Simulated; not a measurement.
## NF3: single-point calculation

The run: single-point calculation of NF3 (molecule in a box, 4 atoms in the cell). Method and program: DFT PBE, scalar-relativistic, plane waves, PAW, no spin polarisation.

The structure derives from an entry of the Crystallography Open Database. It belongs to a series of runs on one base structure; here: the molecular layer at its places in the relaxed adsorbed structure.

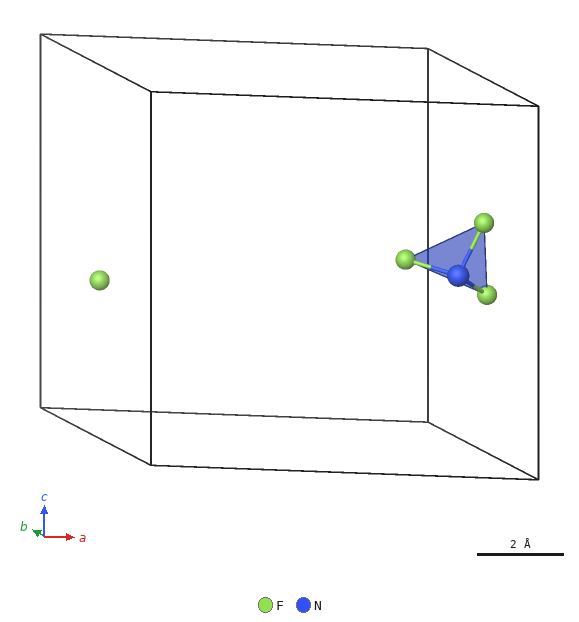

*The structure as given in the input (polyhedral view of the cell of the calculation, with the vacuum cut short, seen slightly off an axis; polyhedra are completed across the faces of the cell). An atom can appear more than once, as a periodic image.*

### Input
```yaml
crystal:
  lattice:
    - [9.3830948359, 0.0, 0.0]
    - [-4.6915474179, 8.125998494, 0.0]
    - [0.0, 0.0, 24.9395905325]
  atoms:
    - { symbol: F, position: [-0.2048549466, -0.0373342699, 0.6827921305] }
    - { symbol: "N", position: [-0.0781413497, -0.0698469956, 0.6709292163] }
    - { symbol: F, position: [0.0378226202, 0.0773607884, 0.6463321061] }
    - { symbol: F, position: [-0.0075516549, -0.0558995641, 0.7214546041] }
basis:
  ecutwfc: 420
kpoints:
  mp_grid: { grid: [3, 3, 1] }
hamiltonian:
  xc: pbe
scf:
  occupations: { method: gaussian, width: 0.1 }
output:
  forces: true
  eigenvalues: true
  write_density: true
  volumetric_format: npy
efield:
  axis: 3
  dipole_correction: true
  ramp_width: 0.04
```

Run as:
```bash
dft run input.yaml --threads 4 --pin off --max-ram 10240MiB --backend cpu --events-out ev --progress --plain --runs-dir out
```

### The program's output
```
Engine: dft, x86_64-unknown-linux-gnu
Pseudopotentials: kind: paw
Pseudopotential: F, paw, valence charge 7, recommended cutoff 420 eV (normal), F.paw
Pseudopotential: N, paw, valence charge 5, recommended cutoff 420 eV (normal), N.paw
Functional definition: PBE
  parameter kappa = 0.804
  parameter beta = 0.06672455060314922
  exchange = pbe_x(kappa = kappa, mu = beta*pi^2/3)
  correlation = pbe_c(beta = beta)
Crystal: 4 atoms, lattice volume = 1901.569 Å³
Basis set: ecut = 420 eV, 37235 PW (Γ), exchange–correlation on 128×128×360 points (8 copies of the dense FFT grid, shifted against one another)
Bands: 17, of which v1, the nominal top of the filled ones, is band 13 counted from 1 (12 counted from 0)
Symmetry: 1 space group operations
Space group: P1 (ITA 1), of the structure as read, at distance tolerance 1.2e-4 Å
k-points: 5 of 9 (time reversal used)
Non-local potential: F, projectors of the file, l = 0: 2, l = 1: 2, l = 2: 1
Non-local potential: N, projectors of the file, l = 0: 2, l = 1: 2, l = 2: 1
PAW form: soft (Blöchl's): semilocal exchange-correlation on the pseudo side does not see the compensation charge
PAW one-centre angular grid: F, 110 points (default); XC on 64 Gauss nodes
PAW one-centre angular grid: N, 110 points (default); XC on 64 Gauss nodes
Initial density: superposition of atomic densities (neutral atoms: chi_scale 0, normalization atom), corrected by the library's trained network
Initial wavefunctions: pseudopotential atomic-orbital guess
Functional: x = pbe(κ = 0.804, μ = 0.2195149727645171), c = pbe(β = 0.06672455060314922)
SCF iter   1: F=—  HF=-2802.733015 eV  |F-HF|=—  |Δ(HF+E_count)|=         —  Δρ=1.15e-3  dr2=1.35e-2  ethr=1.77e-3  p=-0.036 e·Å  D=-3.45e-3 V/Å  ΔV_dip=0.09 eV  dr2_dipole=6.36e-6  V_vac-E_F(+/−)=5.41/5.33 eV  ⟨swp⟩=4.6  Hψ=441  notcnv=0
efield: sawtooth ramp at fractional position 0.1639 (placed from the atoms, in the widest stretch of the axis that holds none; the zero of the levels goes with the place), width 0.0400; the density the first Hamiltonian is built on has a dipole p = -0.036 e·Å; the dipole correction subtracts the counter field D = -3.45e-3 V/Å, which shifts the + side's vacuum level by +0.09 eV against the − side's; the planar-averaged density in the ramp window peaks in size at 5.0e-7 e/Å³
preconditioner: auto → Resta (q_TF=auto, 1.334 Å⁻¹)  ε∞=1.1  [insulator: Δε(μ)=6.935 eV  Ē_g=11.663 eV  σ=0.100 eV  W_gap=1.00  n_scr=64 (ndim 8)  ℏωp=3.8 eV  f_vac=0.945  D(μ)=0.00/eV (n_scr^D=0)  ε∞_Penn≈1.1  vacuum switching on, ρ_ref=9.9e-3 e/Å³]
SCF iter   2: F=—  HF=-2802.738124 eV  |F-HF|=—  |Δ(HF+E_count)|=   5.11e-3  Δρ=6.29e-4  dr2=4.13e-3  ethr=5.19e-5  p=-0.030 e·Å  D=-2.90e-3 V/Å  ΔV_dip=0.07 eV  dr2_dipole=5.89e-6  V_vac-E_F(+/−)=5.45/5.38 eV  ⟨swp⟩=2.2  Hψ=191  notcnv=0
SCF iter   3: F=—  HF=-2802.741241 eV  |F-HF|=—  |Δ(HF+E_count)|=   3.12e-3  Δρ=3.79e-4  dr2=2.03e-3  ethr=1.59e-5  p=-0.025 e·Å  D=-2.37e-3 V/Å  ΔV_dip=0.06 eV  dr2_dipole=1.72e-7  V_vac-E_F(+/−)=5.40/5.34 eV  ⟨swp⟩=2.0  Hψ=155  notcnv=0
SCF iter   4: F=—  HF=-2802.742299 eV  |F-HF|=—  |Δ(HF+E_count)|=   1.06e-3  Δρ=6.10e-5  dr2=2.81e-5  ethr=7.82e-6  p=-0.023 e·Å  D=-2.17e-3 V/Å  ΔV_dip=0.05 eV  dr2_dipole=1.71e-7  V_vac-E_F(+/−)=5.40/5.34 eV  ⟨swp⟩=2.2  Hψ=146  notcnv=0
SCF iter   5: F=—  HF=-2802.742739 eV  |F-HF|=—  |Δ(HF+E_count)|=   4.40e-4  Δρ=1.48e-5  dr2=1.74e-6  ethr=1.08e-7  p=-0.021 e·Å  D=-2.04e-3 V/Å  ΔV_dip=0.05 eV  dr2_dipole=1.07e-8  V_vac-E_F(+/−)=5.39/5.34 eV  ⟨swp⟩=2.0  Hψ=155  notcnv=0
SCF iter   6: F=—  HF=-2802.742776 eV  |F-HF|=—  |Δ(HF+E_count)|=   3.69e-5  Δρ=3.21e-6  dr2=1.20e-7  ethr=6.70e-9  p=-0.021 e·Å  D=-2.00e-3 V/Å  ΔV_dip=0.05 eV  dr2_dipole=9.05e-10  V_vac-E_F(+/−)=5.39/5.34 eV  ⟨swp⟩=2.0  Hψ=130  notcnv=0
SCF iter   7: F=—  HF=-2802.742776 eV  |F-HF|=—  |Δ(HF+E_count)|=   3.28e-7  Δρ=2.90e-6  dr2=1.14e-7  ethr=3.85e-10  p=-0.021 e·Å  D=-1.99e-3 V/Å  ΔV_dip=0.05 eV  dr2_dipole=3.61e-10  V_vac-E_F(+/−)=5.39/5.34 eV  ⟨swp⟩=11.4  Hψ=455  notcnv=0
SCF iter   8: F=-2802.742776 eV  HF=-2802.742776 eV  |F-HF|=4.12e-10  |Δ(HF+E_count)|=   1.59e-8  Δρ=4.34e-7  dr2=1.96e-9  ethr=3.85e-10  p=-0.021 e·Å  D=-1.99e-3 V/Å  ΔV_dip=0.05 eV  dr2_dipole=2.20e-12  V_vac-E_F(+/−)=5.39/5.34 eV  ⟨swp⟩=4.0  Hψ=365  notcnv=0
SCF 1 converged in 8 iterations: F = -2802.742776 eV  dr2 = 1.96e-9
  greatest PAW one-centre occupation: 0.938 electrons in one spin orbital (limit 2), on the F atom at site 3 (counted from 0), in its partial waves of l = 0
SCF converged after 8 iterations
Free energy (F): -2802.742776 eV
Harris-Foulkes:  -2802.742776 eV  (|F-HF|=4.12e-10)
Internal energy: -2802.742776 eV  (E = F + TS)
E sigma→0 (E₀):  -2802.742776 eV
Fermi energy:    -5.165488 eV
Dipole field:    D = -0.001996 V/Å  (p = -0.020971 e·Å, saw-weighted, corrected)
Work function:   Φ+ = 5.3922 eV   Φ− = 5.3424 eV
Levels:          The Fermi level and band energies are counted from a zero that moves with the ramp; work functions are not
--- Per-component energies (eV) ---
  E_band       = -449.282544
  E_kinetic    = 735.215375
  E_local      = -7802.677174  (includes V_loc(G=0)·N_el)
  E_nonlocal   = 265.711936
  E_hartree    = 3470.709680
  E_xc         = -294.405491
  E_vxc        = -376.476854  (∫ρ·V_xc dr)
  E_paw        = -724.694800  (= ΣΔE_a)
  E_vpaw       = -212.478606  (= ΣTr[D̂ρ^β])
  E_aug_tail   = 0.006138  (compensation charges beyond the density's cutoff)
  E_efield     = 0.000021  (sawtooth field / dipole correction)
  E_vefield    = -0.003568  (∫n·V_field dr)
  E_ewald      = 1547.391540
  E_smearing   = -0.000000  (= −TS)
  E_closure    = 0.000000  (closes the sum)
  Σ components = -2802.742776   (vs F -2802.742776, Δ=0.00e0)
--- Forces (eV/Å), atoms counted from 1 ---
  atom   1  F      0.00946445    -0.00366636    -0.00721402
  atom   2  N      0.00412933     0.04797461    -0.00025906
  atom   3  F     -0.01235062    -0.04534249     0.02670732
  atom   4  F     -0.00124676     0.00102161    -0.01926635
  max |Σ_I F_I| component: 3.21e-5 eV/Å
--- Band table (eV; the first three rows and the last of 5) ---
  k-point 0: bands = ["-34.1467", "-31.0363", "-31.0126", "-20.6161", "-15.5412", "-15.5315", "-13.8626", "-11.5981", "-11.5913", "-10.5140", "-10.5058", "-10.0978", "-8.5877", "-1.7437", "-1.5209", "-1.4950", "-0.2817"]
  k-point 1: bands = ["-34.1467", "-31.0363", "-31.0126", "-20.6161", "-15.5412", "-15.5314", "-13.8625", "-11.5981", "-11.5913", "-10.5139", "-10.5058", "-10.0978", "-8.5876", "-1.7450", "-1.5225", "-1.4955", "-0.0356"]
  k-point 2: bands = ["-34.1467", "-31.0363", "-31.0126", "-20.6161", "-15.5412", "-15.5314", "-13.8625", "-11.5981", "-11.5913", "-10.5140", "-10.5058", "-10.0977", "-8.5877", "-1.7407", "-1.5249", "-1.5000", "-0.0292"]
  k-point 4: bands = ["-34.1467", "-31.0363", "-31.0126", "-20.6161", "-15.5412", "-15.5314", "-13.8625", "-11.5981", "-11.5913", "-10.5140", "-10.5058", "-10.0977", "-8.5876", "-1.7415", "-1.5202", "-1.5015", "-0.0318"]
```

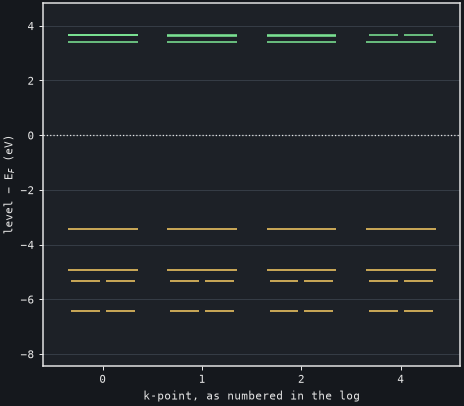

*Kohn–Sham levels near the Fermi level (dotted) at the few k-points that the log prints; levels within 0.02 eV of each other stand side by side.*

Among these points the highest filled and lowest empty levels are 6.84 eV apart, which is the gap on the mesh.

### Summary

| quantity | value |
| --- | --- |
| outcome | converged |
| electrons treated | 26 |
| free energy | −2802.7428 eV |
| Fermi energy | −5.165 eV |
| gap on the k-point mesh | 6.84 eV |
| largest force (length of the vector) | 0.054 eV/Å |
| hardware | 4 threads of Intel Xeon (Sapphire Rapids), 64 GiB of memory available, shared host |
| wall time | 5.1 s (CPU time 19 s) |
| peak memory | 1.7 GiB |
